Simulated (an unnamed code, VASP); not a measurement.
## Cross-check of SiC (Moissanite 3C) between VASP and the unnamed code

One calculation is typed for both programs; each brings its own data sets and cutoff. How far apart do they land? The cell comes out of the VASP series on this material, whose earlier steps may have relaxed, scaled or displaced it; both programs get it as it stands.

Method: plane waves, with VASP 6.6.1 beside it; relaxation of cell and atoms at r2SCAN with rVV10, in the unnamed code.

## 1. The starting structure

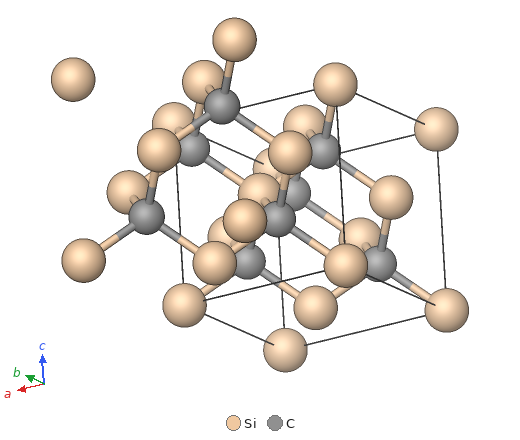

The starting structure, seen from a free direction (silicon light orange, carbon grey). 1×2×1 cells are drawn. This picture shows the conventional cell, with its axes. Bonds to atoms that aren't drawn are left out. Some periodic images of atoms are drawn too.

## 2. The unnamed code: relaxation of cell and atoms, r2SCAN with rVV10

The unnamed code runs on its default PAW (the set named soft_2) files.

The relaxed volume is the usual yardstick between codes: its relative difference is about their pressure difference at one cell divided by the bulk modulus.

Contents of input.yaml:

```yaml
crystal:
  lattice:
    - [0.0, 2.1758101538, 2.1758101538]
    - [2.1758101538, 0.0, 2.1758101538]
    - [2.1758101538, 2.1758101538, 0.0]
  atoms:
    - { symbol: Si, position: [0.0, 0.0, 0.0] }
    - { symbol: C, position: [0.75, 0.75, 0.75] }
hamiltonian:
  xc: r2scan
  pseudopotentials: { kind: paw }
  dispersion: rvv10
kpoints:
  mp_grid: { grid: [8, 8, 8] }
scf:
  occupations: { method: gaussian, width: 0.03 }
relax:
  f_tol: 0.01
  max_steps: 60
  cell: { stress_tol: 0.05 }
output:
  forces: true
  stress: true
```

On the command line:

```bash
$ dft run input.yaml --threads 4 --pin off --max-ram 9216MiB --backend cpu --events-out ev --progress --plain --runs-dir out
```

Numbers of over 12 decimals in the logs are rounded to 6 here.

The program printed:

```text
Engine: dft, aarch64-unknown-linux-gnu
Pseudopotentials: kind: paw
Pseudopotential: Si, paw, valence charge 4, recommended cutoff 500 eV (meta_gga), Si.paw
Pseudopotential: C, paw, valence charge 4, recommended cutoff 500 eV (meta_gga), C.paw
Functional definition: r2SCAN+rVV10
  parameter k0 = 0.174
  parameter k1 = 0.065
  parameter a1 = 4.9479
  exchange = r2scan_x(k0 = k0, k1 = k1, a1 = a1)
  correlation = r2scan_c + rvv10(11.95, 0.0093)
Crystal: 2 atoms, lattice volume = 20.601 Å³
Basis set: ecut = 500 eV, 531 PW (Γ), exchange–correlation on 108×108×108 points (64 copies of the dense FFT grid, shifted against one another)
Bands: 8, of which v1, the nominal top of the filled ones, is band 4 counted from 1 (3 counted from 0)
Symmetry: 24 space group operations
Space group: F-43m (ITA 216), of the structure as read, at distance tolerance 2.7e-5 Å
k-points: 29 of 512 (time reversal used)
Non-local potential: Si, projectors of the file, l = 0: 2, l = 1: 2, l = 2: 2
Non-local potential: C, projectors of the file, l = 0: 2, l = 1: 2, l = 2: 1
PAW form: soft (Blöchl's): semilocal exchange-correlation on the pseudo side does not see the compensation charge
rVV10 density: all electrons in the spheres
PAW frozen core: Si, regenerated for the run's functional (the file was generated under x = pbe(κ = 0.804, μ = 0.219515), c = pbe(β = 0.066725))
PAW frozen core: C, regenerated for the run's functional (the file was generated under x = pbe(κ = 0.804, μ = 0.219515), c = pbe(β = 0.066725))
PAW one-centre angular grid: Si, 302 points (default); XC on 160 Gauss nodes
PAW one-centre angular grid: C, 302 points (default); XC on 239 of its mesh's 2573 points in the sphere
Initial density: superposition of atomic densities (neutral atoms: chi_scale 0, normalization atom), corrected by the library's trained network
Initial wavefunctions: pseudopotential atomic-orbital guess
Functional: x = r2scan, c = r2scan + rvv10(b = 11.95, C = 0.0093); τ floored in thin density (d = 2e-4 eV/Å³)
SCF iter   1: F=—  HF=-890.700101 eV  |F-HF|=—  |Δ(HF+E_count)|=         —  Δρ=5.78e-3  dr2=4.15e-3  dr2_τ=1.93e-1  ethr=1.77e-3  ⟨swp⟩=6.1  Hψ=1974  notcnv=0
preconditioner: auto → none  [insulator: Δε(μ)=1.612 eV  Ē_g=15.025 eV  σ=0.030 eV  W_gap=1.00  n_scr=0 (ndim 8)  ℏωp=23.1 eV  f_vac=0.000  D(μ)=0.00/eV (n_scr^D=0)  ε∞_Penn≈3.4]
SCF iter   2: F=—  HF=-890.744523 eV  |F-HF|=—  |Δ(HF+E_count)|=   4.44e-2  Δρ=3.94e-3  dr2=1.83e-3  dr2_τ=3.35e-5  ethr=5.19e-5  ⟨swp⟩=2.1  Hψ=699  notcnv=0
SCF iter   3: F=—  HF=-890.744558 eV  |F-HF|=—  |Δ(HF+E_count)|=   3.49e-5  Δρ=2.13e-3  dr2=1.06e-3  dr2_τ=3.41e-5  ethr=2.28e-5  ⟨swp⟩=2.0  Hψ=464  notcnv=0
SCF iter   4: F=—  HF=-890.744407 eV  |F-HF|=—  |Δ(HF+E_count)|=   1.51e-4  Δρ=6.62e-4  dr2=7.20e-5  dr2_τ=1.83e-6  ethr=1.33e-5  ⟨swp⟩=2.1  Hψ=336  notcnv=0
SCF iter   5: F=—  HF=-890.744409 eV  |F-HF|=—  |Δ(HF+E_count)|=   1.28e-6  Δρ=1.64e-4  dr2=4.99e-6  dr2_τ=5.76e-8  ethr=9.00e-7  ⟨swp⟩=2.0  Hψ=342  notcnv=0
SCF iter   6: F=-890.744409 eV  HF=-890.744409 eV  |F-HF|=8.89e-9  |Δ(HF+E_count)|=   9.55e-8  Δρ=2.15e-5  dr2=7.73e-8  dr2_τ=6.20e-10  ethr=1.25e-9  ⟨swp⟩=3.2  Hψ=926  notcnv=0
SCF 1 converged in 6 iterations: F = -890.744409 eV  dr2 = 7.73e-8
  greatest PAW one-centre occupation: 0.659 electrons in one spin orbital (limit 2), on the C atom at site 1 (counted from 0), in its partial waves of l = 0
relax step   1: F+E_penalty+E_count = -890.74440860 eV  Δ(F+E_penalty+E_count) = +0.000e0 eV  max|allowed force component| = 3.886e-16 eV/Å  Δτ_max = 0.0000 Å  P = +0.105 GPa  Ω = 20.601 Å³  (6 SCF iters, dr2 threshold 1.00e-7 eV, accepted)
[...]
relax step   2: F+E_penalty+E_count = -890.74441036 eV  Δ(F+E_penalty+E_count) = -1.761e-6 eV  max|allowed force component| = 7.170e-17 eV/Å  Δτ_max = 0.0000 Å  P = +0.048 GPa  Ω = 20.606 Å³  energy of the carried Pulay correction = -6.782e-7 eV  (3 SCF iters, dr2 threshold 2.75e-8 eV, accepted)
[...]
relax step   3: F+E_penalty+E_count = -890.74441036 eV  Δ(F+E_penalty+E_count) = -5.919e-10 eV  max|allowed force component| = 6.014e-17 eV/Å  Δτ_max = 0.0000 Å  P = +0.048 GPa  Ω = 20.606 Å³  stress off target by 4.79e-2 GPa  SCF on the basis re-selected at this cell (its energy is not comparable with the rows above)  (4 SCF iters)
basis re-selected at this cell: Δ(F+E_penalty+E_count) = -5.919e-10 eV, ΔP = +0.000 GPa vs the last step (what re-selecting the basis moved, of the pressure what is left beyond the Pulay correction that the steps carried, after the strain that the cell walked since its last selection, with what the two solves' SCF thresholds leave and, on support functions, any second-order correction that the steps lacked; it is no  [...]
SCF converged after 4 iterations
Free energy (F): -890.744410 eV
Harris-Foulkes:  -890.744410 eV  (|F-HF|=2.39e-12)
Internal energy: -890.744410 eV  (E = F + TS)
E sigma→0 (E₀):  -890.744410 eV
Fermi energy:    10.251332 eV
--- Per-component energies (eV) ---
  E_band       = 25.737038
  E_kinetic    = 136.100365
  E_local      = -103.178094  (includes V_loc(G=0)·N_el)
  E_nonlocal   = 50.372314
  E_hartree    = 32.331646
  E_xc         = -100.793906
  E_vxc        = -118.642974  (∫ρ·V_xc dr)
  E_paw        = -620.297768  (= ΣΔE_a)
  E_vpaw       = -9.147528  (= ΣTr[D̂ρ^β])
  E_aug_tail   = 0.000006  (compensation charges beyond the density's cutoff)
  E_vtau       = 5.569656  (kinetic-family band-sum trace: ∫τ·v_τ [+ j·A + Jᵃ·Aᵃ] dr)
  E_ewald      = -285.177766
  E_core_change = -0.101207  (= ΣΔE_core)
  E_smearing   = -0.000000  (= −TS)
  E_closure    = 0.000000  (closes the sum)
  Σ components = -890.744410   (vs F -890.744410, Δ=0.00e0)
--- Forces (eV/Å), atoms counted from 1 ---
  atom   1  Si     0.00000000     0.00000000     0.00000000
  atom   2  C      0.00000000    -0.00000000    -0.00000000
  max |Σ_I F_I| component: 7.40e-17 eV/Å
--- Stress (GPa, compression-positive) ---
        0.047857       0.000000      -0.000000
       -0.000000       0.047857       0.000000
       -0.000000       0.000000       0.047857
  P = ⅓ Tr σ = 0.0479 GPa (0.479 kbar)
--- Relaxed structure (2 steps of the walk, 2 accepted, 1 SCFs on fresh bases) ---
  F+E_penalty+E_count = -890.74441036 eV   max|allowed force component| = 6.014e-17 eV/Å   (the final SCF, on the basis selected at the relaxed cell)
  cell:  # Å, volume = 20.6063 Å³
    - [0, 2.175990, 2.175990]
    - [2.175990, 0, 2.175990]
    - [2.175990, 2.175990, 0]
  atoms:
    - { symbol: Si, position: [0, 0, 0] }
    - { symbol: C, position: [0.75, 0.75, 0.75] }
```

It took 1.9 s on 4 threads of Arm Neoverse V2, shared host; peak memory 0.38 GiB.

## 3. VASP: relaxation of cell and atoms, r2SCAN with rVV10

The same cell, functional, mesh and smearing now go to VASP, with its own data sets and cutoff.

Lines of VASP's logs that name or quote its potential files are left out.

Contents of INCAR:

```
SYSTEM = SiC
PREC = Accurate
ENCUT = 520
EDIFF = 1E-06
NELM = 100
ISMEAR = 0
SIGMA = 0.03
LREAL = .FALSE.
ALGO = Normal
METAGGA = R2SCAN
LUSE_VDW = .TRUE.
IVDW_NL = 2
BPARAM = 11.95
CPARAM = 0.0093
LASPH = .TRUE.
NBANDS = 10
LORBIT = 11
LWAVE = .FALSE.
LCHARG = .FALSE.
KPAR = 4
IBRION = 2
NSW = 50
ISIF = 3
EDIFFG = -0.006
```

Contents of POSCAR:

```
SiC
1.0
    0.0000000000      2.1758101538      2.1758101538
    2.1758101538      0.0000000000      2.1758101538
    2.1758101538      2.1758101538      0.0000000000
Si C
1 1
Direct
    0.0000000000      0.0000000000      0.0000000000
    0.7500000000      0.7500000000      0.7500000000
```

Contents of KPOINTS:

```
Automatic mesh
0
Gamma
8 8 8
0 0 0
```

PAW data sets: Si and C (PBE family, release 64).

On the command line:

```bash
$ mpirun -np 4 vasp_std
```

The program printed:

```text
[banner, memory and clock lines left out]
running    4 mpi-ranks, on    1 nodes
 distrk:  each k-point on    1 cores,    4 groups
 distr:  one band on    1 cores,    1 groups

 POSCAR found type information on POSCAR SiC
 POSCAR found :  2 types and       2 ions
|                                                                             |
|               ----> ADVICE to this user running VASP <----                  |
|                                                                             |
|     You have switched on vdW-DFT.                                           |
|     This routine was written and supplied by Jiri Klimes. We recommend      |
|     that you carefully read and cite the following publications:            |
|       J. Klimes, D.R. Bowler, A. Michelides                                 |
|          J. Phys.: Cond Matt. 22 022201 (2010)                              |
|       J. Klimes, D.R. Bowler, A. Michelides                                 |
|          Phys. Rev. B. 83, 195131 (2011)                                    |
|     and references therein.                                                 |
|                                                                             |

|                                                                             |
|               ----> ADVICE to this user running VASP <----                  |
|                                                                             |
|     You enforced a specific xc type in the INCAR file but a different       |
|     [... a line on the potential file left out ...]
|     I HOPE YOU KNOW WHAT YOU ARE DOING!                                     |
|                                                                             |

 LDA part: xc-table for (None), standard interpolation
 POSCAR, INCAR and KPOINTS ok, starting setup
 FFT: planning ... GRIDC
 FFT: planning ... GRID_SOFT
 FFT: planning ... GRID
 WAVECAR not read
 entering main loop
       N       E                     dE             d eps       ncg     rms          rms(c)
Total rVV10 correction in eV:      0.0732197     9.4144869
Total rVV10 correction in eV:      0.0732197     9.4144869
Total rVV10 correction in eV:      0.0732197     9.4144869
Total rVV10 correction in eV:      0.0732197     9.4144869
DAV:   1    -0.203891911202E-01   -0.20389E-01   -0.41385E+03   596   0.688E+02
DAV:   2    -0.215746444165E+02   -0.21554E+02   -0.20479E+02   748   0.119E+02
DAV:   3    -0.222188570509E+02   -0.64421E+00   -0.64330E+00   692   0.182E+01
DAV:   4    -0.222212877128E+02   -0.24307E-02   -0.24305E-02   662   0.139E+00
DAV:   5    -0.222212995743E+02   -0.11861E-04   -0.11861E-04   668   0.897E-02    0.924E+00
Total rVV10 correction in eV:      0.0881104     9.4144870
Total rVV10 correction in eV:      0.0881104     9.4144870
Total rVV10 correction in eV:      0.0881104     9.4144870
Total rVV10 correction in eV:      0.0881104     9.4144870
DAV:   6    -0.191872760453E+02    0.30340E+01   -0.51769E+00   650   0.116E+01    0.512E+00
Total rVV10 correction in eV:      0.0963635     9.4144870
Total rVV10 correction in eV:      0.0963635     9.4144870
Total rVV10 correction in eV:      0.0963635     9.4144870
Total rVV10 correction in eV:      0.0963635     9.4144870
DAV:   7    -0.192119631146E+02   -0.24687E-01   -0.50519E-01   740   0.444E+00    0.249E+00
Total rVV10 correction in eV:      0.1037930     9.4144870
Total rVV10 correction in eV:      0.1037930     9.4144870
Total rVV10 correction in eV:      0.1037930     9.4144870
Total rVV10 correction in eV:      0.1037930     9.4144870
DAV:   8    -0.192205747526E+02   -0.86116E-02   -0.20459E-02   608   0.120E+00    0.185E-01
Total rVV10 correction in eV:      0.1044070     9.4144870
Total rVV10 correction in eV:      0.1044070     9.4144870
Total rVV10 correction in eV:      0.1044070     9.4144870
Total rVV10 correction in eV:      0.1044070     9.4144870
DAV:   9    -0.192208476735E+02   -0.27292E-03   -0.29737E-04   750   0.175E-01    0.133E-01
Total rVV10 correction in eV:      0.1047810     9.4144870
Total rVV10 correction in eV:      0.1047810     9.4144870
Total rVV10 correction in eV:      0.1047810     9.4144870
Total rVV10 correction in eV:      0.1047810     9.4144870
DAV:  10    -0.192209221394E+02   -0.74466E-04   -0.66311E-05   602   0.823E-02    0.114E-02
Total rVV10 correction in eV:      0.1047936     9.4144870
Total rVV10 correction in eV:      0.1047936     9.4144870
Total rVV10 correction in eV:      0.1047936     9.4144870
Total rVV10 correction in eV:      0.1047936     9.4144870
DAV:  11    -0.192209214520E+02    0.68737E-06   -0.60035E-07   632   0.617E-03
Total rVV10 correction in eV:      0.1047952     9.4144870
Total rVV10 correction in eV:      0.1047952     9.4144870
Total rVV10 correction in eV:      0.1047952     9.4144870
Total rVV10 correction in eV:      0.1047952     9.4144870
Total rVV10 correction in eV:      0.1047952     9.4144870
Total rVV10 correction in eV:      0.1047952     9.4144870
Total rVV10 correction in eV:      0.1047952     9.4144870
Total rVV10 correction in eV:      0.1047952     9.4144870
   1 F= -.19220921E+02 E0= -.19220921E+02  d E =-.192209E+02
 curvature:   0.00 expect dE= 0.000E+00 dE for cont linesearch  0.000E+00
 trial: gam= 0.00000 g(F)=  0.109E-46 g(S)=  0.871E-06 ort = 0.000E+00 (trialstep = 0.100E+01)
 search vector abs. value=  0.871E-06
 reached required accuracy - stopping structural energy minimisation
```

Parts of OUTCAR (step 3):

```text
ion  position               nearest neighbor table
   1  0.000  0.000  0.000-   2 1.88   2 1.88   2 1.88   2 1.88
   2  0.750  0.750  0.750-   1 1.88   1 1.88   1 1.88   1 1.88

  LATTYP: Found a face centered cubic cell.
 ALAT       =     4.3516203076

 Subroutine GETGRP returns: Found 24 space group operations
 (whereof 24 operations were pure point group operations)

The static configuration has the point symmetry T_d .

 Found     29 irreducible k-points:

   k-points           NKPTS =     29   k-points in BZ     NKDIM =     29   number of bands    NBANDS=     10

   dimension x,y,z NGX =    24 NGY =   24 NGZ =   24
   dimension x,y,z NGXF=    48 NGYF=   48 NGZF=   48

   ENCUT  =  520.0 eV  38.22 Ry    6.18 a.u.   5.72  5.72  5.72*2*pi/ulx,y,z

   NELECT =       8.0000    total number of electrons

 k-points in reciprocal lattice and weights: Automatic mesh
   0.00000000  0.00000000  0.00000000       0.002
   0.12500000  0.00000000  0.00000000       0.016
   0.25000000  0.00000000  0.00000000       0.016
   0.37500000  0.00000000  0.00000000       0.016
   0.50000000  0.00000000  0.00000000       0.008
   0.12500000  0.12500000  0.00000000       0.012
   0.25000000  0.12500000  0.00000000       0.047
   0.37500000  0.12500000  0.00000000       0.047
   0.50000000  0.12500000  0.00000000       0.047
[...]
-0.37500000  0.50000000  0.12500000       0.023
  -0.25000000  0.50000000  0.25000000       0.012

 average (electrostatic) potential at core
       1 -83.2452       2 -46.6366

 E-fermi :   8.2597

 k-point     1 :       0.0000    0.0000    0.0000
  band No.  band energies     occupation
      1      -8.1946      2.00000
      2       8.0319      2.00000
      3       8.0319      2.00000
      4       8.0319      2.00000
      5      14.8965      0.00000
      6      15.9015      0.00000
      7      15.9015      0.00000
      8      15.9015      0.00000
      9      23.2584      0.00000
    ...

 k-point     2 :       0.1250    0.0000    0.0000
  band No.  band energies     occupation
      1      -7.8776      2.00000
      2       6.4830      2.00000
      3       7.8212      2.00000
      4       7.8212      2.00000
      5      15.1113      0.00000
      6      16.2767      0.00000
      7      16.2767      0.00000
      8      16.5416      0.00000
      9      22.0326      0.00000
    ...

 k-point     3 :       0.2500    0.0000    0.0000
  band No.  band energies     occupation
      1      -6.9531      2.00000
      2       3.5461      2.00000
      3       7.3950      2.00000
      4       7.3950      2.00000
      5      14.6118      0.00000
      6      16.5302      0.00000
      7      16.5302      0.00000
      8      18.2217      0.00000
      9      21.8983      0.00000
    ...

  Total       -0.0034693     -0.0034693     -0.0034693      0.0000000      0.0000000      0.0000000
  in kB       -0.2698086     -0.2698086     -0.2698086      0.0000000      0.0000000      0.0000000
  external PRESSURE =      -0.2698086 kB  Pullay stress =       0.0000000 kB

  energy-cutoff  :      520.00
  volume of cell :       20.60
      direct lattice vectors                 reciprocal lattice vectors
     0.000000000  2.175810154  2.175810154    -0.229799461  0.229799461  0.229799461
     2.175810154  0.000000000  2.175810154     0.229799461 -0.229799461  0.229799461
     2.175810154  2.175810154  0.000000000     0.229799461  0.229799461 -0.229799461

 POSITION                                       TOTAL-FORCE (eV/Angst)
 -----------------------------------------------------------------------------------
      0.00000      0.00000      0.00000         0.000000      0.000000     -0.000000
      3.26372      3.26372      3.26372        -0.000000     -0.000000      0.000000
 -----------------------------------------------------------------------------------
    total drift:                                0.000001      0.000001      0.000001

  FREE ENERGIE OF THE ION-ELECTRON SYSTEM (eV)
  ---------------------------------------------------
  free  energy   TOTEN  =       -19.2209214520 eV

  energy  without entropy=      -19.2209214520  energy(sigma->0) =      -19.22092145

 reached required accuracy - stopping structural energy minimisation

 total charge
# of ion       s       p       d       tot
------------------------------------------
    1        0.702   0.984   0.000   1.686
    2        0.850   1.716   0.000   2.566
--------------------------------------------------
tot          1.552   2.699   0.000   4.252

[... 3 further parts left out ...]
```

CONTCAR:

```
SiC
   1.00000000000000
     0.0000000000000000    2.1758101538000001    2.1758101538000001
     2.1758101538000001    0.0000000000000000    2.1758101538000001
     2.1758101538000001    2.1758101538000001    0.0000000000000000
  Si              C
     1     1
Direct
     0.0000000000000000    0.0000000000000000    0.0000000000000000
     0.7500000000000000    0.7500000000000000    0.7500000000000000
```

## 4. Differences

Known differences besides the PAW data sets themselves: VASP keeps PBE cores, the unnamed code makes them for the functional; both relaxations stop at a tolerance, which leaves soft axes loose, and VASP keeps its plane-wave basis; the cutoff is 500 eV in the unnamed code and 520 eV in VASP; the unnamed code adds a Pulay correction to the stress that steers its cell, VASP none. Total energies have different zeros and are not compared.

Compared:

```csv
quantity,unnamed code,VASP,difference
volume (Å³),20.61,20.60,+0.02 %
"edge a after relaxation, in the typed setting (Å)",3.077,3.077,+0.01 %
```

The walks stopped with 0.05 GPa left in the unnamed code and -0.03 GPa in VASP; each walk ends within a tolerance, so the volume difference is uncertain by about these residues over the bulk modulus, most in soft cells.

## 5. Results

| Item | Value |
| --- | --- |
| difference in volume (relaxation of cell and atoms, r2SCAN with rVV10) | 0.025 % |

In words: The difference in volume is 0.025 % (relaxation of cell and atoms, r2SCAN with rVV10), within the 1.2 % picked in this series as the mark of a large difference, as far as the stopping tolerances let one tell. Differences of this kind measure data sets and numerical settings, not the functional's error against experiment.

[Lines on the potential files, build, host, timing and source positions are cut from VASP's logs without a mark.]

[Logs are printed without paths, hosts, clocks, repeated set-up lines and the standing remarks that a program may print on its own settings, such as how far it seeks lower states.]

[Hosts, paths, dates, database ids (printed as entryN), source tags and the programs' standing remarks are cut or masked in the printed files.]
